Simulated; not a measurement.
# BrF2HOTi: a spread of methods and bases, part 2 of 2

Gaussian basis; the settings change from run to run. Earlier steps stand in the parts before.

## Step 7: wB97/STO-3G

This run has atoms shaken by 0.15 Å, high accuracy.

in.yaml

```yaml
crystal:
  periodic: [false, false, false]
  atoms:
    - {symbol: O, position_ang: [-0.256693, -0.261200, 1.339311]}
    - {symbol: Ti, position_ang: [0.132382, -0.416607, -0.560660]}
    - {symbol: F, position_ang: [-1.192053, -0.925937, -1.261803]}
    - {symbol: F, position_ang: [1.618359, -1.181448, -0.574414]}
    - {symbol: Br, position_ang: [0.570445, 2.158490, -1.304526]}
    - {symbol: H, position_ang: [-0.953533, 0.182589, 2.089985]}
basis:
  gaussian: {orbitals: STO-3G}
hamiltonian: {xc: {name: wB97}}
accuracy: high
output: {forces: true}
```

Launch:

```console
dft run in.yaml --threads 4 --pin off --events-out ev --progress --plain --max-ram 10444MiB
```

Log:

```text
Functional definition: wB97
  name "wB97"
  cite "Chai & Head-Gordon, J. Chem. Phys. 128, 084106 (2008) doi:10.1063/1.2834918"
  cite "Becke, J. Chem. Phys. 107, 8554 (1997) doi:10.1063/1.475007"
  parameter omega = 0.4/bohr
  parameter cx1 = 1.13116
  parameter cx2 = -2.74915
  parameter cx3 = 12.0900
  parameter cx4 = -5.71642
  parameter css1 = -2.55352
  parameter css2 = 11.8926
  parameter css3 = -26.9452
  parameter css4 = 17.0927
  parameter cos1 = 3.99051
  parameter cos2 = -17.0066
  parameter cos3 = 1.07292
  parameter cos4 = 8.88211
  # The coefficients of nought are those of the uniform gas.
  exchange = spin_sum(e_x_unif_sr(omega)*poly(b97_u_x, 1, cx1, cx2, cx3, cx4)) + exact_x_lr(omega)
  correlation = spin_sum(e_c_pw_same_spin*poly(b97_u_same, 1, css1, css2, css3, css4))
      + integral(e_c_pw_opposite_spin*poly(b97_u_opposite, 1, cos1, cos2, cos3, cos4))
1017 factors; integrals over basis functions are off by at most 3.8e-8 eV
324 factors; integrals over basis functions are off by at most 1.4e-9 eV
mean field evaluation 1: about -99553.1194 eV, gradient 4.1e1 eV
mean field evaluation 2: about -99547.7168 eV, gradient 7.3e1 eV
mean field evaluation 4: about -99559.8308 eV, gradient 2.3e0 eV
mean field evaluation 8: about -99559.7436 eV, gradient 8.7e-2 eV
mean field evaluation 16: about -99559.7437 eV, gradient 3.7e-5 eV
mean field -99559.74368624 eV, -3658.7530964512 hartree, gradient 6.8e-8 eV, S^2 0.000000; 0 other end points of the search recorded, 0 dependent functions left out
the calculation of the forces begins
reference -99559.74368560 eV, -3658.7530964279 hartree; 42, 42 occupied and 10, 10 virtual orbitals, 1017 factors
Total energy: -99559.74368560 eV, -3658.7530964279 hartree
Atom 0 at    -0.256693    -0.261200     1.339311 Å, force    -0.677492     0.838851    -2.513282 eV/Å
Atom 1 at     0.132382    -0.416607    -0.560660 Å, force     3.997788     9.713564    10.042665 eV/Å
Atom 2 at    -1.192053    -0.925937    -1.261803 Å, force    -6.401363    -3.108720    -4.199091 eV/Å
Atom 3 at     1.618359    -1.181448    -0.574414 Å, force     1.340912    -1.385385    -0.529576 eV/Å
Atom 4 at     0.570445     2.158490    -1.304526 Å, force    -0.727722    -4.315521     0.965713 eV/Å
Atom 5 at    -0.953533     0.182589     2.089985 Å, force     2.467877    -1.742789    -3.766429 eV/Å
Dipole moment:    -0.330921    -0.812443     0.148193 e Å
```

Run time: 5.5 s. Hardware: 4 threads of Intel Xeon Platinum 8488C, shared host; peak memory 0.48 GiB.

Largest force 14.532 eV/Å, dipole 4.27 D.

## Step 8: wB97M-V/def2-mTZVPP

Options: high accuracy.

in.yaml

```yaml
crystal:
  periodic: [false, false, false]
  atoms:
    - {symbol: O, position_ang: [-0.274853, -0.033230, 1.341133]}
    - {symbol: Ti, position_ang: [0.197462, -0.170824, -0.345387]}
    - {symbol: F, position_ang: [-1.109407, -0.878808, -1.258513]}
    - {symbol: F, position_ang: [1.622733, -1.170701, -0.453711]}
    - {symbol: Br, position_ang: [0.631199, 1.969144, -1.211131]}
    - {symbol: H, position_ang: [-1.024935, 0.220320, 1.881410]}
basis:
  gaussian: {orbitals: def2-mTZVPP}
hamiltonian: {xc: {name: wB97M-V}}
accuracy: high
output: {forces: true}
```

The command is unchanged.

Log:

```text
Functional definition: wB97M-V
  name "wB97M-V"
  cite "Mardirossian & Head-Gordon, J. Chem. Phys. 144, 214110 (2016) doi:10.1063/1.4952647"
  cite "Becke, J. Chem. Phys. 107, 8554 (1997) doi:10.1063/1.475007"
  cite "Vydrov & Van Voorhis, J. Chem. Phys. 133, 244103 (2010) doi:10.1063/1.3521275"
  # Of w^i u^j: cxij and so on, Table III.
  parameter omega = 0.3/bohr
  parameter cx = 0.15
  parameter cx01 = 1.007
  parameter cx10 = 0.259
  parameter css00 = 0.443
  parameter css04 = -1.437
  parameter css10 = -4.535
  parameter css20 = -3.390
  parameter css43 = 4.278
  parameter cos00 = 1.000
  parameter cos10 = 1.358
  parameter cos20 = 2.924
  parameter cos21 = -8.812
  parameter cos60 = -1.390
  parameter cos61 = 9.142
  parameter b = 6.0
  parameter c = 0.01
  gx(w, u) = 1 - cx + cx01*u + cx10*w
  gss(w, u) = css00 + css04*u^4 + css10*w + css20*w^2 + css43*w^4*u^3
  gos(w, u) = cos00 + cos10*w + (cos20 + cos21*u)*w^2 + (cos60 + cos61*u)*w^6
  exchange = spin_sum(e_x_unif_sr(omega)*gx(b97_w, b97_u_x)) + cx*exact_x_sr(omega) + exact_x_lr(omega)
  correlation = spin_sum(e_c_pw_mod_same_spin*gss(b97_w, b97_u_same))
      + integral(e_c_pw_mod_opposite_spin*gos(b97_w_opposite, b97_u_opposite)) + vv10(b, c)
2729 factors; integrals over basis functions are off by at most 6.6e-9 eV
429 factors; integrals over basis functions are off by at most 1.9e-9 eV
mean field evaluation 1: about -100650.2774 eV, gradient 8.0e1 eV
mean field evaluation 2: about -100552.4253 eV, gradient 3.0e2 eV
mean field evaluation 4: about -100661.2736 eV, gradient 1.0e1 eV
mean field evaluation 8: about -100661.5209 eV, gradient 9.0e-1 eV
mean field evaluation 16: about -100661.5227 eV, gradient 7.7e-4 eV
mean field evaluation 32: about -100661.5227 eV, gradient 5.5e-8 eV
mean field -100661.52274453 eV, -3699.2427300306 hartree, gradient 5.5e-8 eV, S^2 0.000000; 0 other end points of the search recorded, 0 dependent functions left out
the calculation of the forces begins
reference -100661.52275025 eV, -3699.2427302408 hartree; 42, 42 occupied and 104, 104 virtual orbitals, 2729 factors
Total energy: -100661.52275025 eV, -3699.2427302408 hartree
Atom 0 at    -0.274853    -0.033230     1.341133 Å, force     0.082686    -0.054276     0.265841 eV/Å
Atom 1 at     0.197462    -0.170824    -0.345387 Å, force    -0.015141     0.267308    -0.049346 eV/Å
Atom 2 at    -1.109407    -0.878808    -1.258513 Å, force    -0.260196    -0.158675    -0.181006 eV/Å
Atom 3 at     1.622733    -1.170701    -0.453711 Å, force     0.286012    -0.223066    -0.003046 eV/Å
Atom 4 at     0.631199     1.969144    -1.211131 Å, force     0.025972     0.126604    -0.053415 eV/Å
Atom 5 at    -1.024935     0.220320     1.881410 Å, force    -0.119334     0.042105     0.020973 eV/Å
Dipole moment:    -0.324759     0.042891     0.416419 e Å
```

It took 33 s on 4 threads of Intel Xeon Platinum 8488C, shared host; peak memory 1.3 GiB.

Largest force 0.363 eV/Å, dipole 2.54 D.

## Step 9: SPW92/cc-pVDZ

Options: charge -1, multiplicity 2, a point charge of 1.00 e beside it, the search for lower states set to off.

Edit in.yaml of step 8 so:

```diff
@@ -10,5 +10,7 @@
 basis:
-  gaussian: {orbitals: def2-mTZVPP}
-hamiltonian: {xc: {name: wB97M-V}}
-accuracy: high
+  gaussian: {orbitals: cc-pVDZ, point_charges: [{charge: 1.00, position_ang: [6.124, -0.013, -0.054]}]}
+total_charge: -1
+magnetization: {spin_polarized: true, initial_magnetization: 1}
+hamiltonian: {xc: {name: SPW92}}
+scf: {lower_state_search: off}
 output: {forces: true}
```

Launched as before.

Log:

```text
Functional definition: SPW92
  name "SPW92"
  cite "Dirac, Proc. Camb. Phil. Soc. 26, 376 (1930) doi:10.1017/S0305004100016108"
  cite "Slater, Phys. Rev. 81, 385 (1951) doi:10.1103/PhysRev.81.385"
  cite "Perdew & Wang, Phys. Rev. B 45, 13244 (1992) doi:10.1103/PhysRevB.45.13244"
  exchange = slater_x
  correlation = pw_c
these checks for a lower state are left out or cut short: stability, starts, cluster_reference, orbital_swaps, neighbouring_geometries, increment
1290 factors; their error is unknown
mean field evaluation 1: about -100463.3411 eV, gradient 3.6e1 eV
mean field evaluation 2: about -100422.2377 eV, gradient 9.9e1 eV
mean field evaluation 4: about -100462.7070 eV, gradient 3.8e1 eV
mean field evaluation 8: about -100466.5100 eV, gradient 1.7e1 eV
mean field evaluation 16: about -100468.6478 eV, gradient 4.0e-3 eV
mean field -100468.64784349 eV, -3692.1547081530 hartree, gradient 7.2e-6 eV, S^2 0.751647; 0 other end points of the search recorded, 0 dependent functions left out
the calculation of the forces begins
reference -100468.64789407 eV, -3692.1547100116 hartree; 43, 42 occupied and 74, 75 virtual orbitals, 1290 factors
Total energy: -100468.64789407 eV, -3692.1547100116 hartree
Atom 0 at    -0.274853    -0.033230     1.341133 Å, force     0.586844    -0.157088     0.609847 eV/Å
Atom 1 at     0.197462    -0.170824    -0.345387 Å, force     0.397114     0.720009     0.300515 eV/Å
Atom 2 at    -1.109407    -0.878808    -1.258513 Å, force    -1.123455    -0.824434    -0.757710 eV/Å
Atom 3 at     1.622733    -1.170701    -0.453711 Å, force     1.365367    -0.798062    -0.413092 eV/Å
Atom 4 at     0.631199     1.969144    -1.211131 Å, force     0.390454     0.684407    -0.189418 eV/Å
Atom 5 at    -1.024935     0.220320     1.881410 Å, force    -1.010145     0.374707     0.502696 eV/Å
Dipole moment:    -1.077689     0.395604     0.082835 e Å
Checks for a lower state left out: stability, starts, cluster_reference, orbital_swaps, neighbouring_geometries, increment
```

Wall time 1.4 s (4 threads of Intel Xeon Platinum 8488C, shared host).

Largest force 1.635 eV/Å, ⟨S²⟩ 0.752.

## Step 10: BHLYP/def2-mTZVPP

This run has atoms shaken by 0.15 Å, relativity set to none, high accuracy.

in.yaml

```yaml
crystal:
  periodic: [false, false, false]
  atoms:
    - {symbol: O, position_ang: [-0.073169, 0.098039, 1.516250]}
    - {symbol: Ti, position_ang: [0.251772, -0.145163, -0.212891]}
    - {symbol: F, position_ang: [-0.969302, -1.029819, -0.964497]}
    - {symbol: F, position_ang: [1.383624, -1.279570, -0.528289]}
    - {symbol: Br, position_ang: [0.720395, 2.194624, -1.071670]}
    - {symbol: H, position_ang: [-0.970242, 0.116427, 1.790482]}
basis:
  gaussian: {orbitals: def2-mTZVPP}
hamiltonian: {xc: {name: BHLYP}, pseudopotentials: {relativity: none}}
accuracy: high
output: {forces: true}
```

Launched as before.

Log:

```text
Functional definition: BHLYP
  name "BHLYP"
  cite "Becke, J. Chem. Phys. 98, 1372 (1993) doi:10.1063/1.464304"
  cite "Becke, Phys. Rev. A 38, 3098 (1988) doi:10.1103/PhysRevA.38.3098"
  cite "Lee, Yang & Parr, Phys. Rev. B 37, 785 (1988) doi:10.1103/PhysRevB.37.785"
  parameter a = 0.5
  exchange = (1 - a)*b88_x + a*exact_x
  correlation = lyp_c
2745 factors; integrals over basis functions are off by at most 2.2e-8 eV
mean field evaluation 1: about -100653.0204 eV, gradient 8.0e1 eV
mean field evaluation 2: about -100537.8725 eV, gradient 3.2e2 eV
mean field evaluation 4: about -100663.2465 eV, gradient 1.1e1 eV
mean field evaluation 8: about -100663.6889 eV, gradient 1.4e0 eV
mean field evaluation 16: about -100663.6927 eV, gradient 7.7e-4 eV
mean field -100663.69265206 eV, -3699.3224726617 hartree, gradient 7.0e-8 eV, S^2 0.000000; 0 other end points of the search recorded, 0 dependent functions left out
the calculation of the forces begins
reference -100663.69267897 eV, -3699.3224736506 hartree; 42, 42 occupied and 104, 104 virtual orbitals, 2745 factors
Total energy: -100663.69267897 eV, -3699.3224736506 hartree
Atom 0 at    -0.073169     0.098039     1.516250 Å, force     0.702406    -0.358270    -0.417759 eV/Å
Atom 1 at     0.251772    -0.145163    -0.212891 Å, force    -1.071902     5.018714     0.717695 eV/Å
Atom 2 at    -0.969302    -1.029819    -0.964497 Å, force    -2.359468    -0.544415    -0.914790 eV/Å
Atom 3 at     1.383624    -1.279570    -0.528289 Å, force     3.951040    -2.752225    -0.400573 eV/Å
Atom 4 at     0.720395     2.194624    -1.071670 Å, force    -0.266050    -1.436851     0.293667 eV/Å
Atom 5 at    -0.970242     0.116427     1.790482 Å, force    -0.956025     0.073048     0.721759 eV/Å
Dipole moment:    -0.322537    -0.236309     0.329568 e Å
```

Wall time 7 s (4 threads of Intel Xeon Platinum 8488C, shared host); peak memory 0.78 GiB.

Largest force 5.182 eV/Å, dipole 2.49 D.

## Step 11: All runs side by side

| level | charge | multiplicity | geometry | functions | energy (eV) | time |
| --- | --- | --- | --- | --- | --- | --- |
| PBE0-DH/6-31G | 0 | 1 | relaxed | 87 | -100625.533 | 1.6 s |
| PBEsol/def2-mTZVPP | 0 | 1 | relaxed | 146 | -100552.368 | 0.95 s |
| wB97M-V/def2-TZVP | 0 | 1 | relaxed | 192 | -100661.929 | 12 s |
| r2SCANh/x2c-TZVPPall | 0 | 1 | relaxed | 219 | -101663.366 | 3.8 s |
| B97/aug-pcseg-2 | -1 | 2 | relaxed | 301 | -101446.531 | 1.8 min |
| wB97/STO-3G | 0 | 1 | shaken | 52 | -99559.744 | 5.5 s |
| wB97M-V/def2-mTZVPP | 0 | 1 | relaxed | 146 | -100661.523 | 33 s |
| SPW92/cc-pVDZ | -1 | 2 | relaxed, point charge | 117 | -100468.648 | 1.4 s |
| BHLYP/def2-mTZVPP | 0 | 1 | shaken | 146 | -100663.693 | 7 s |

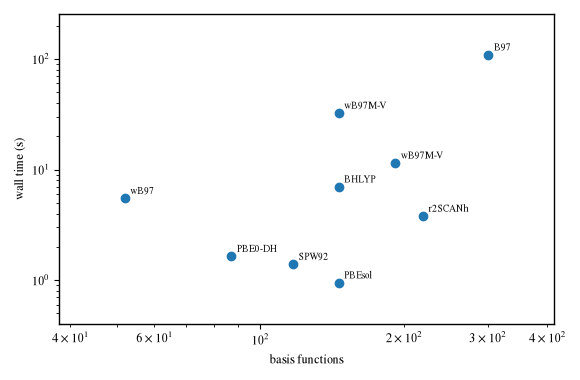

Wall time against the number of basis functions (shared host).

## Step 12: Results

What follows sums up all 2 parts.

```
                                         quantity                       value
                                             runs                           9
                                         quickest  PBEsol/def2-mTZVPP, 0.95 s
                                          slowest    B97/aug-pcseg-2, 1.8 min
spread of total energies, same state and geometry                   1111.0 eV
                  dipole, same state and geometry              2.48 to 2.57 D
```

In words: B97/aug-pcseg-2 took 115 times as long as PBEsol/def2-mTZVPP. The jobs differ in tasks and options as well as level. Total energies at one charge and spin differ by 1111 eV between levels, so only differences within one level mean anything. Some of these runs are scalar-relativistic and others not, which shifts the totals of all-electron atoms past neon by several eV an atom and more; core potentials, where a basis has them, take the core out of the total altogether. At the PBE0-D4/def2-TZVP geometry and in the same state, the sound runs without point charges leave forces up to 0.36 eV/Å (wB97M-V/def2-mTZVPP), against 14.5 eV/Å where the atoms were moved. At that geometry and state the dipole changes by 4 % between the lowest and highest value.
